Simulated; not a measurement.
# BFH₄OSSi: single points with varied inputs

Aim: run BFH₄OSSi under a spread of inputs, and see what each costs and gives.

The runs use an electronic-structure code, Gaussian basis; the settings change from run to run.

### 1 The molecule

The structure was relaxed beforehand with PBE0-D4 in a triple-zeta def2 set.

SMILES `FB(S)O[SiH3]`, 9 atoms, charge 0, spin multiplicity 1.

Atoms are counted from 1 here; the program's logs count them from 0.

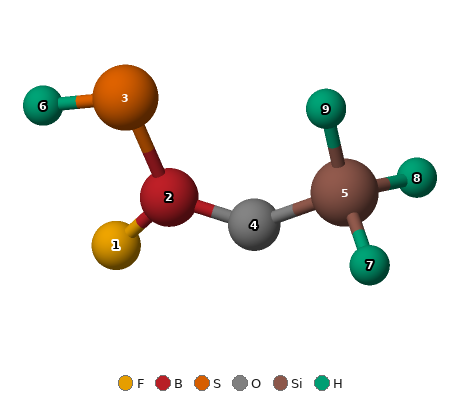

The geometry (fluorine amber, boron red, sulfur orange, oxygen grey, silicon brown, hydrogen teal); atoms are numbered from 1 in the order of the file.

Coordinates:

```xyz
9
BFH4OSSi
F     1.6630   -1.6323   -0.9472
B     1.0084   -0.6746   -0.3007
S     1.9048    0.3863    0.8740
O    -0.3043   -0.5238   -0.5412
Si   -1.5467    0.4483   -0.0482
H     3.0896   -0.2151    0.6859
H    -2.0661    1.1623   -1.2372
H    -2.5977   -0.4177    0.5337
H    -1.0625    1.4203    0.9641
```

### 2 SVWN5/def2-TZVPD

Set apart from the defaults: a point charge of -1.00 e beside it, high accuracy, the search for lower states set to full.

in.yaml reads:

```yaml
crystal:
  periodic: [false, false, false]
  atoms:
    - {symbol: F, position_ang: [1.663042, -1.632290, -0.947200]}
    - {symbol: B, position_ang: [1.008409, -0.674579, -0.300729]}
    - {symbol: S, position_ang: [1.904847, 0.386341, 0.874002]}
    - {symbol: O, position_ang: [-0.304304, -0.523845, -0.541248]}
    - {symbol: Si, position_ang: [-1.546728, 0.448306, -0.048191]}
    - {symbol: H, position_ang: [3.089570, -0.215125, 0.685898]}
    - {symbol: H, position_ang: [-2.066098, 1.162318, -1.237250]}
    - {symbol: H, position_ang: [-2.597731, -0.417749, 0.533655]}
    - {symbol: H, position_ang: [-1.062507, 1.420322, 0.964062]}
basis:
  gaussian: {orbitals: def2-TZVPD, point_charges: [{charge: -1.00, position_ang: [7.231, 0.063, 0.839]}]}
hamiltonian: {xc: {name: SVWN5}}
accuracy: high
scf: {lower_state_search: full}
output: {forces: true}
```

Started as:

```sh
$ dft run in.yaml --threads 4 --pin off --events-out ev --progress --plain --max-ram 10444MiB
```

Output:

```text
Functional definition: SVWN5
  name "SVWN5"
  cite "Dirac, Proc. Camb. Phil. Soc. 26, 376 (1930) doi:10.1017/S0305004100016108"
  cite "Slater, Phys. Rev. 81, 385 (1951) doi:10.1103/PhysRev.81.385"
  cite "Vosko, Wilk & Nusair, Can. J. Phys. 58, 1200 (1980) doi:10.1139/p80-159"
  exchange = slater_x
  correlation = vwn5_c
3958 factors; integrals over basis functions are off by at most 3.9e-9 eV
mean field evaluation 1: about -24110.1394 eV, gradient 6.7e1 eV
mean field evaluation 2: about -24110.1320 eV, gradient 6.7e1 eV
mean field evaluation 4: about -24116.9240 eV, gradient 2.1e1 eV
mean field evaluation 8: about -24117.8688 eV, gradient 2.6e-1 eV
mean field evaluation 16: about -24117.8685 eV, gradient 1.6e-4 eV
mean field -24117.86848482 eV, -886.3153191388 hartree, gradient 2.6e-8 eV, S^2 0.000000; 0 other end points of the search recorded, 0 dependent functions left out
the calculation of the forces begins
reference -24117.86849093 eV, -886.3153193631 hartree; 28, 28 occupied and 214, 214 virtual orbitals, 3958 factors
Total energy: -24117.86849093 eV, -886.3153193631 hartree
Atom 0 at     1.663042    -1.632290    -0.947200 Å, force    -0.170269     0.011370    -0.025792 eV/Å
Atom 1 at     1.008409    -0.674579    -0.300729 Å, force     0.642834     0.225890     0.372057 eV/Å
Atom 2 at     1.904847     0.386341     0.874002 Å, force    -0.622310    -0.025279    -0.172479 eV/Å
Atom 3 at    -0.304304    -0.523845    -0.541248 Å, force    -0.544500     0.078059    -0.079571 eV/Å
Atom 4 at    -1.546728     0.448306    -0.048191 Å, force     0.554033    -0.245754    -0.075555 eV/Å
Atom 5 at     3.089570    -0.215125     0.685898 Å, force     0.457422    -0.143956    -0.062910 eV/Å
Atom 6 at    -2.066098     1.162318    -1.237250 Å, force    -0.098905     0.086511    -0.158799 eV/Å
Atom 7 at    -2.597731    -0.417749     0.533655 Å, force    -0.165314    -0.113928     0.064315 eV/Å
Atom 8 at    -1.062507     1.420322     0.964062 Å, force     0.040412     0.132832     0.134337 eV/Å
Dipole moment:     0.159603     0.148007     0.134926 e Å
```

Run time: 23 s. Hardware: 4 threads of Arm Neoverse N1, shared host; peak memory 1.5 GiB.

Largest force 0.776 eV/Å, dipole 1.23 D.

### 3 r2SCAN50/cc-pVDZ

This run has multiplicity 3, restricted open-shell orbitals.

in.yaml, as its differences from that of step 2:

```diff
@@ -13,6 +13,5 @@
 basis:
-  gaussian: {orbitals: def2-TZVPD, point_charges: [{charge: -1.00, position_ang: [7.231, 0.063, 0.839]}]}
-hamiltonian: {xc: {name: SVWN5}}
-accuracy: high
-scf: {lower_state_search: full}
+  gaussian: {orbitals: cc-pVDZ}
+magnetization: {spin_polarized: false, initial_magnetization: 2}
+hamiltonian: {xc: {name: r2SCAN50}}
 output: {forces: true}
```

Same command.

Output:

```text
Functional definition: r2SCAN50
  name "r2SCAN50"
  cite "Bursch, Neugebauer, Ehlert & Grimme, J. Chem. Phys. 156, 134105 (2022) doi:10.1063/5.0086040"
  cite "Furness, Kaplan, Ning, Perdew & Sun, J. Phys. Chem. Lett. 11, 8208 (2020) doi:10.1021/acs.jpclett.0c02405"
  cite "Furness, Kaplan, Ning, Perdew & Sun, J. Phys. Chem. Lett. 11, 9248 (2020) doi:10.1021/acs.jpclett.0c03077"
  parent r2scan
  parameter a = 0.5
  parameter k0 = 0.174
  parameter k1 = 0.065
  parameter a1 = 4.9479
  exchange = (1 - a)*r2scan_x(k0 = k0, k1 = k1, a1 = a1) + a*exact_x
  correlation = r2scan_c
936 factors; integrals over basis functions are off by at most 8.5e-4 eV
mean field evaluation 1: about -24204.4534 eV, gradient 4.7e1 eV
mean field evaluation 2: about -24204.5313 eV, gradient 4.7e1 eV
mean field evaluation 4: about -24209.8410 eV, gradient 1.6e1 eV
mean field evaluation 8: about -24211.0234 eV, gradient 4.6e-1 eV
mean field evaluation 16: about -24211.0404 eV, gradient 4.5e-3 eV
mean field evaluation 32: about -24210.4737 eV, gradient 7.4e0 eV
mean field evaluation 64: about -24207.2577 eV, gradient 5.2e0 eV
mean field -24211.04039914 eV, -889.7393238358 hartree, gradient 2.8e-5 eV, S^2 2.000000; 4 other end points of the search recorded, 0 dependent functions left out
the calculation of the forces begins
reference -24211.04040639 eV, -889.7393241023 hartree; 29, 27 occupied and 69, 71 virtual orbitals, 936 factors
Total energy: -24211.04040639 eV, -889.7393241023 hartree
Atom 0 at     1.663042    -1.632290    -0.947200 Å, force    -0.129394     0.414098     0.326044 eV/Å
Atom 1 at     1.008409    -0.674579    -0.300729 Å, force    -1.181509    -1.039401    -1.237292 eV/Å
Atom 2 at     1.904847     0.386341     0.874002 Å, force    -5.475806     3.792929     1.746269 eV/Å
Atom 3 at    -0.304304    -0.523845    -0.541248 Å, force     1.933585    -0.893579    -0.228299 eV/Å
Atom 4 at    -1.546728     0.448306    -0.048191 Å, force    -0.979637     1.117207     0.695505 eV/Å
Atom 5 at     3.089570    -0.215125     0.685898 Å, force     5.815720    -3.163607    -1.108073 eV/Å
Atom 6 at    -2.066098     1.162318    -1.237250 Å, force     0.052216    -0.087649    -0.062274 eV/Å
Atom 7 at    -2.597731    -0.417749     0.533655 Å, force     0.051751    -0.091259    -0.065747 eV/Å
Atom 8 at    -1.062507     1.420322     0.964062 Å, force    -0.086925    -0.048739    -0.066134 eV/Å
Dipole moment:    -0.443101     0.267397     0.107881 e Å
```

It took 19 s on 4 threads of Arm Neoverse N1, shared host; peak memory 0.42 GiB.

Largest force 6.886 eV/Å, dipole 2.54 D.

### 4 r2SCAN0/def2-TZVPP

Options: atoms shaken by 0.15 Å, D4 dispersion.

in.yaml reads:

```yaml
crystal:
  periodic: [false, false, false]
  atoms:
    - {symbol: F, position_ang: [1.504495, -1.725979, -0.978512]}
    - {symbol: B, position_ang: [1.257705, -0.593830, -0.210767]}
    - {symbol: S, position_ang: [1.989299, 0.446585, 0.955796]}
    - {symbol: O, position_ang: [-0.330698, -0.446066, -0.654545]}
    - {symbol: Si, position_ang: [-1.596764, 0.531465, 0.218088]}
    - {symbol: H, position_ang: [2.826467, -0.328088, 0.609517]}
    - {symbol: H, position_ang: [-1.869018, 1.245312, -1.603646]}
    - {symbol: H, position_ang: [-2.633915, -0.386307, 0.570759]}
    - {symbol: H, position_ang: [-1.062506, 1.552013, 1.283555]}
basis:
  gaussian: {orbitals: def2-TZVPP}
hamiltonian: {xc: {name: r2SCAN0}, dispersion: d4}
output: {forces: true}
```

Launched as before.

Output:

```text
Functional definition: r2SCAN0
  name "r2SCAN0"
  cite "Bursch, Neugebauer, Ehlert & Grimme, J. Chem. Phys. 156, 134105 (2022) doi:10.1063/5.0086040"
  cite "Furness, Kaplan, Ning, Perdew & Sun, J. Phys. Chem. Lett. 11, 8208 (2020) doi:10.1021/acs.jpclett.0c02405"
  cite "Furness, Kaplan, Ning, Perdew & Sun, J. Phys. Chem. Lett. 11, 9248 (2020) doi:10.1021/acs.jpclett.0c03077"
  parent r2scan
  parameter a = 0.25
  parameter k0 = 0.174
  parameter k1 = 0.065
  parameter a1 = 4.9479
  exchange = (1 - a)*r2scan_x(k0 = k0, k1 = k1, a1 = a1) + a*exact_x
  correlation = r2scan_c
1318 factors; their error is unknown
mean field evaluation 1: about -24210.4467 eV, gradient 5.9e1 eV
mean field evaluation 2: about -24179.8515 eV, gradient 1.3e2 eV
mean field evaluation 4: about -24216.3614 eV, gradient 8.9e0 eV
mean field evaluation 8: about -24216.4651 eV, gradient 1.6e-1 eV
mean field evaluation 16: about -24216.5053 eV, gradient 1.0e-4 eV
mean field -24216.50525127 eV, -889.9401534475 hartree, gradient 7.8e-6 eV, S^2 0.000000; 0 other end points of the search recorded, 0 dependent functions left out
the calculation of the forces begins
reference -24216.50526219 eV, -889.9401538486 hartree; 28, 28 occupied and 205, 205 virtual orbitals, 1318 factors
Total energy: -24216.57201026 eV, -889.9426067951 hartree
Atom 0 at     1.504495    -1.725979    -0.978512 Å, force     1.614267     2.438757     2.155880 eV/Å
Atom 1 at     1.257705    -0.593830    -0.210767 Å, force    -8.280624    -2.777898    -4.520376 eV/Å
Atom 2 at     1.989299     0.446585     0.955796 Å, force    -3.223203     3.292836     1.436085 eV/Å
Atom 3 at    -0.330698    -0.446066    -0.654545 Å, force     2.392018     1.853630     4.324729 eV/Å
Atom 4 at    -1.596764     0.531465     0.218088 Å, force     3.566699     0.400171    -5.717064 eV/Å
Atom 5 at     2.826467    -0.328088     0.609517 Å, force     5.469302    -3.381976    -0.783394 eV/Å
Atom 6 at    -1.869018     1.245312    -1.603646 Å, force    -0.278238    -0.514400     3.363464 eV/Å
Atom 7 at    -2.633915    -0.386307     0.570759 Å, force    -0.676286    -0.295959     0.602700 eV/Å
Atom 8 at    -1.062506     1.552013     1.283555 Å, force    -0.583934    -1.015160    -0.862025 eV/Å
Dipole moment:     0.348749     0.229176     0.689628 e Å
```

Wall time 10 s (4 threads of Arm Neoverse N1, shared host); peak memory 0.67 GiB.

Largest force 9.835 eV/Å, dipole 3.87 D.

### 5 HSE06/cc-pVTZ-DK

This run has atoms shaken by 0.15 Å, density fitting with def2-universal-jkfit, D3(BJ) with three-body dispersion, the search for lower states set to light.

in.yaml reads:

```yaml
crystal:
  periodic: [false, false, false]
  atoms:
    - {symbol: F, position_ang: [1.584223, -1.666850, -0.958486]}
    - {symbol: B, position_ang: [1.019716, -0.764670, -0.547449]}
    - {symbol: S, position_ang: [1.939220, 0.295867, 0.960954]}
    - {symbol: O, position_ang: [-0.223560, -0.287391, -0.481758]}
    - {symbol: Si, position_ang: [-1.083567, 0.561400, -0.113178]}
    - {symbol: H, position_ang: [3.089395, 0.005289, 0.617838]}
    - {symbol: H, position_ang: [-2.249914, 1.285162, -1.213444]}
    - {symbol: H, position_ang: [-2.483631, -0.352096, 0.582897]}
    - {symbol: H, position_ang: [-1.073183, 1.355658, 0.779867]}
basis:
  gaussian: {orbitals: cc-pVTZ-DK, fitting: {mean_field: def2-universal-jkfit}}
hamiltonian: {xc: {name: HSE06}, dispersion: d3bjatm}
scf: {lower_state_search: light}
```

Same command.

Output:

```text
Functional definition: HSE06
  name "HSE06"
  cite "Heyd, Scuseria & Ernzerhof, J. Chem. Phys. 118, 8207 (2003) doi:10.1063/1.1564060"
  cite "Krukau, Vydrov, Izmaylov & Scuseria, J. Chem. Phys. 125, 224106 (2006) doi:10.1063/1.2404663"
  cite "Heyd & Scuseria, J. Chem. Phys. 120, 7274 (2004) doi:10.1063/1.1668634"
  cite "Ernzerhof & Perdew, J. Chem. Phys. 109, 3313 (1998) doi:10.1063/1.476928"
  cite "Perdew, Burke & Ernzerhof, Phys. Rev. Lett. 77, 3865 (1996) doi:10.1103/PhysRevLett.77.3865"
  parent pbe
  parameter a = 0.25
  parameter omega = 0.11/bohr
  # The whole range is PBE's own exchange, as in plane waves. The composition of these papers is wPBEh.
  exchange = pbe_x - a*pbe_x_sr(omega) + a*exact_x_sr(omega)
  correlation = pbe_c
557 factors; integrals over basis functions are off by at most 1.3e0 eV
557 factors; integrals over basis functions are off by at most 1.8e-7 eV
mean field evaluation 1: about -24246.9945 eV, gradient 6.4e1 eV
mean field evaluation 2: about -24241.5081 eV, gradient 8.5e1 eV
mean field evaluation 4: about -24252.8062 eV, gradient 4.4e0 eV
mean field evaluation 8: about -24252.8352 eV, gradient 2.9e-2 eV
mean field -24252.83520991 eV, -891.2752548019 hartree, gradient 4.5e-5 eV, S^2 0.000000; 0 other end points of the search recorded, 0 dependent functions left out
reference -24252.83525020 eV, -891.2752562828 hartree; 28, 28 occupied and 186, 186 virtual orbitals, 557 factors
Total energy: -24252.98646672 eV, -891.2808133872 hartree
Relativity: scalar
```

It took 4 s on 4 threads of Arm Neoverse N1, shared host; peak memory 0.53 GiB.

### 6 r2SCAN0/pcseg-2

Set apart from the defaults: a grid of angular degree 11, relativity set to scalar.

in.yaml reads:

```yaml
crystal:
  periodic: [false, false, false]
  atoms:
    - {symbol: F, position_ang: [1.663042, -1.632290, -0.947200]}
    - {symbol: B, position_ang: [1.008409, -0.674579, -0.300729]}
    - {symbol: S, position_ang: [1.904847, 0.386341, 0.874002]}
    - {symbol: O, position_ang: [-0.304304, -0.523845, -0.541248]}
    - {symbol: Si, position_ang: [-1.546728, 0.448306, -0.048191]}
    - {symbol: H, position_ang: [3.089570, -0.215125, 0.685898]}
    - {symbol: H, position_ang: [-2.066098, 1.162318, -1.237250]}
    - {symbol: H, position_ang: [-2.597731, -0.417749, 0.533655]}
    - {symbol: H, position_ang: [-1.062507, 1.420322, 0.964062]}
basis:
  gaussian: {orbitals: pcseg-2, final_grid: {core_spheres: 5, valence_spheres: 4, degree: 11}}
hamiltonian: {xc: {name: r2SCAN0}, pseudopotentials: {relativity: scalar}}
output: {forces: true}
```

The command is unchanged.

Output:

```text
Functional definition: r2SCAN0
  name "r2SCAN0"
  cite "Bursch, Neugebauer, Ehlert & Grimme, J. Chem. Phys. 156, 134105 (2022) doi:10.1063/5.0086040"
  cite "Furness, Kaplan, Ning, Perdew & Sun, J. Phys. Chem. Lett. 11, 8208 (2020) doi:10.1021/acs.jpclett.0c02405"
  cite "Furness, Kaplan, Ning, Perdew & Sun, J. Phys. Chem. Lett. 11, 9248 (2020) doi:10.1021/acs.jpclett.0c03077"
  parent r2scan
  parameter a = 0.25
  parameter k0 = 0.174
  parameter k1 = 0.065
  parameter a1 = 4.9479
  exchange = (1 - a)*r2scan_x(k0 = k0, k1 = k1, a1 = a1) + a*exact_x
  correlation = r2scan_c
1269 factors; their error is unknown
mean field evaluation 1: about -24262.1123 eV, gradient 5.4e1 eV
mean field evaluation 2: about -24256.7147 eV, gradient 7.7e1 eV
mean field evaluation 4: about -24266.5832 eV, gradient 3.4e0 eV
mean field evaluation 8: about -24266.5927 eV, gradient 9.2e-2 eV
mean field evaluation 16: about -24266.6922 eV, gradient 5.1e-5 eV
mean field -24266.69218760 eV, -891.7844893395 hartree, gradient 2.9e-5 eV, S^2 0.000000; 0 other end points of the search recorded, 0 dependent functions left out
the calculation of the forces begins
reference -24266.69220408 eV, -891.7844899451 hartree; 28, 28 occupied and 186, 186 virtual orbitals, 1269 factors
Total energy: -24266.69220408 eV, -891.7844899451 hartree
Relativity: scalar
Atom 0 at     1.663042    -1.632290    -0.947200 Å, force    -0.086219     0.239914     0.183997 eV/Å
Atom 1 at     1.008409    -0.674579    -0.300729 Å, force    -0.157741    -0.163959    -0.188103 eV/Å
Atom 2 at     1.904847     0.386341     0.874002 Å, force     0.146452    -0.105070    -0.050277 eV/Å
Atom 3 at    -0.304304    -0.523845    -0.541248 Å, force    -0.020161     0.166916     0.143760 eV/Å
Atom 4 at    -1.546728     0.448306    -0.048191 Å, force     0.251966    -0.157849    -0.069514 eV/Å
Atom 5 at     3.089570    -0.215125     0.685898 Å, force    -0.230760     0.072539    -0.002304 eV/Å
Atom 6 at    -2.066098     1.162318    -1.237250 Å, force     0.049525    -0.076206     0.169881 eV/Å
Atom 7 at    -2.597731    -0.417749     0.533655 Å, force     0.123436     0.136133    -0.067146 eV/Å
Atom 8 at    -1.062507     1.420322     0.964062 Å, force    -0.076498    -0.112417    -0.120294 eV/Å
Dipole moment:    -0.102276     0.150195     0.101788 e Å
```

It took 6 s on 4 threads of Arm Neoverse N1, shared host; peak memory 0.55 GiB.

Largest force 0.314 eV/Å, dipole 1.00 D.

### 7 wB97X/def2-TZVP

Set apart from the defaults: charge +1, multiplicity 2, atoms shaken by 0.08 Å, a grid of angular degree 11, the search for lower states set to full.

in.yaml reads:

```yaml
crystal:
  periodic: [false, false, false]
  atoms:
    - {symbol: F, position_ang: [1.720903, -1.855211, -0.999237]}
    - {symbol: B, position_ang: [0.965034, -0.743669, -0.272770]}
    - {symbol: S, position_ang: [1.863064, 0.365904, 0.759566]}
    - {symbol: O, position_ang: [-0.132267, -0.399716, -0.652802]}
    - {symbol: Si, position_ang: [-1.516555, 0.390889, -0.055063]}
    - {symbol: H, position_ang: [3.077937, -0.159899, 0.637223]}
    - {symbol: H, position_ang: [-2.091004, 1.105712, -1.332095]}
    - {symbol: H, position_ang: [-2.731792, -0.397368, 0.686023]}
    - {symbol: H, position_ang: [-1.108931, 1.486154, 0.927761]}
basis:
  gaussian: {orbitals: def2-TZVP, final_grid: {core_spheres: 5, valence_spheres: 4, degree: 11}}
total_charge: 1
magnetization: {spin_polarized: true, initial_magnetization: 1}
hamiltonian: {xc: {name: wB97X}}
scf: {lower_state_search: full}
output: {forces: true}
```

The command is unchanged.

Output:

```text
Functional definition: wB97X
  name "wB97X"
  cite "Chai & Head-Gordon, J. Chem. Phys. 128, 084106 (2008) doi:10.1063/1.2834918"
  cite "Becke, J. Chem. Phys. 107, 8554 (1997) doi:10.1063/1.475007"
  parameter omega = 0.3/bohr
  parameter cx = 0.157706
  parameter cx1 = 0.726479
  parameter cx2 = 1.04760
  parameter cx3 = -5.70635
  parameter cx4 = 13.2794
  parameter css1 = -4.33879
  parameter css2 = 18.2308
  parameter css3 = -31.7430
  parameter css4 = 17.2901
  parameter cos1 = 2.37031
  parameter cos2 = -11.3995
  parameter cos3 = 6.58405
  parameter cos4 = -3.78132
  # The coefficients of nought are those of the uniform gas.
  exchange = spin_sum(e_x_unif_sr(omega)*poly(b97_u_x, 1 - cx, cx1, cx2, cx3, cx4)) + cx*exact_x_sr(omega)
      + exact_x_lr(omega)
  correlation = spin_sum(e_c_pw_same_spin*poly(b97_u_same, 1, css1, css2, css3, css4))
      + integral(e_c_pw_opposite_spin*poly(b97_u_opposite, 1, cos1, cos2, cos3, cos4))
1175 factors; their error is unknown
280 factors; integrals over basis functions are off by at most 1.1e-5 eV
mean field evaluation 1: about -24197.7843 eV, gradient 6.2e1 eV
mean field evaluation 2: about -24175.1137 eV, gradient 9.9e1 eV
mean field evaluation 4: about -24211.3570 eV, gradient 6.5e0 eV
mean field evaluation 8: about -24212.5267 eV, gradient 7.1e-1 eV
mean field evaluation 16: about -24212.6033 eV, gradient 5.5e-2 eV
mean field evaluation 32: about -24197.8517 eV, gradient 6.2e1 eV
mean field evaluation 64: about -24212.5596 eV, gradient 4.1e-1 eV
mean field evaluation 96: about -24212.5543 eV, gradient 4.9e-1 eV
mean field evaluation 128: about -24212.5620 eV, gradient 7.1e-2 eV
mean field -24212.60369286 eV, -889.7967738203 hartree, gradient 7.2e-5 eV, S^2 0.755763; 7 other end points of the search recorded, 0 dependent functions left out
the calculation of the forces begins
reference -24212.60366283 eV, -889.7967727169 hartree; 28, 27 occupied and 163, 164 virtual orbitals, 1175 factors
Total energy: -24212.60366283 eV, -889.7967727169 hartree
Atom 0 at     1.720903    -1.855211    -0.999237 Å, force    -2.076917     3.634740     2.941911 eV/Å
Atom 1 at     0.965034    -0.743669    -0.272770 Å, force     6.368437    -6.808481    -3.524757 eV/Å
Atom 2 at     1.863064     0.365904     0.759566 Å, force     1.453216     1.893070     2.133859 eV/Å
Atom 3 at    -0.132267    -0.399716    -0.652802 Å, force    -6.101592     1.136662    -0.842889 eV/Å
Atom 4 at    -1.516555     0.390889    -0.055063 Å, force    -3.374816     1.750656    -0.381096 eV/Å
Atom 5 at     3.077937    -0.159899     0.637223 Å, force     0.661742    -0.304160    -0.064543 eV/Å
Atom 6 at    -2.091004     1.105712    -1.332095 Å, force     0.651757    -0.866780     1.262948 eV/Å
Atom 7 at    -2.731792    -0.397368     0.686023 Å, force     2.041675     0.390666    -1.069778 eV/Å
Atom 8 at    -1.108931     1.486154     0.927761 Å, force     0.376497    -0.826371    -0.455655 eV/Å
Dipole moment:     0.487882     0.517125     0.746913 e Å
```

Run time: 38 s. Hardware: 4 threads of Arm Neoverse N1, shared host; peak memory 0.91 GiB.

Largest force 9.967 eV/Å, ⟨S²⟩ 0.756.

(Part 1 of 2 ends here.)
